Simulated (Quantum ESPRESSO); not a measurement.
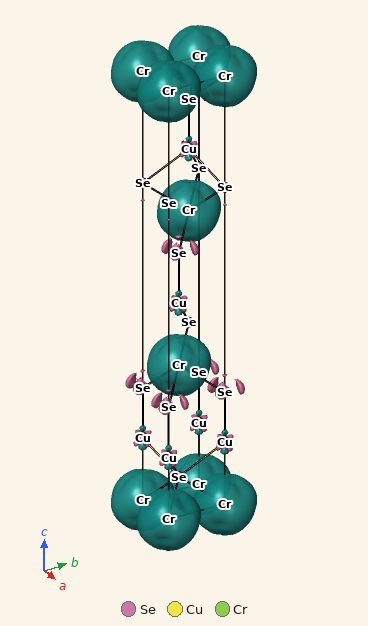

CrCuSe2. Isosurfaces of the spin density at +0.03 (teal) and −0.03 e/Å³ (pink), seen at an oblique angle. Sticks mark near contacts.

Space group R3m; not relaxed (largest force 0.8 eV/Å); spin-polarised.

Theory: Kohn-Sham DFT of a periodic cell, PBE, SSSP 1.3 efficiency PBE (Quantum ESPRESSO).

Core electrons are replaced by pseudopotentials, and the valence fields are smoothed inside the atomic spheres.

```cif
data_structure
_symmetry_space_group_name_H-M 'P 1'
_symmetry_Int_Tables_number 1
_cell_length_a 3.6760
_cell_length_b 3.6760
_cell_length_c 19.3700
_cell_angle_alpha 90.000
_cell_angle_beta 90.000
_cell_angle_gamma 120.000
_cell_volume 226.68
loop_
_atom_site_label
_atom_site_type_symbol
_atom_site_fract_x
_atom_site_fract_y
_atom_site_fract_z
_atom_site_occupancy
Se1 Se 0.00000 0.00000 0.73900 1
Se2 Se 0.33333 0.66667 0.40567 1
Se3 Se 0.66667 0.33333 0.07233 1
Se4 Se 0.33333 0.66667 0.92767 1
Se5 Se 0.66667 0.33333 0.59433 1
Se6 Se 0.00000 0.00000 0.26100 1
Cu1 Cu 0.33333 0.66667 0.81067 1
Cu2 Cu 0.66667 0.33333 0.47733 1
Cu3 Cu 0.00000 0.00000 0.14400 1
Cr1 Cr 0.33333 0.66667 0.66667 1
Cr2 Cr 0.66667 0.33333 0.33333 1
Cr3 Cr 0.00000 0.00000 0.00000 1
```

Question: Which atoms carry the moments, and with what signs?

Answer: The spin density sits on Cr: +2.8 μB (×3) in one cell of 12 atoms, with smaller moments on other sites: Se (up to −0.08 μB): parallel moments, as they must be, since the calculation's own cell holds one magnetic site. The cell of the calculation (4 atoms) carries 3.0 μB of net spin moment.

Run time: the PBE single point behind this (4 atoms in its input) needed 20 min of wall time on 2 MPI ranks of Intel Xeon Platinum 8488C (Sapphire Rapids). The host was shared with other jobs. The version of Quantum ESPRESSO was 7.5.
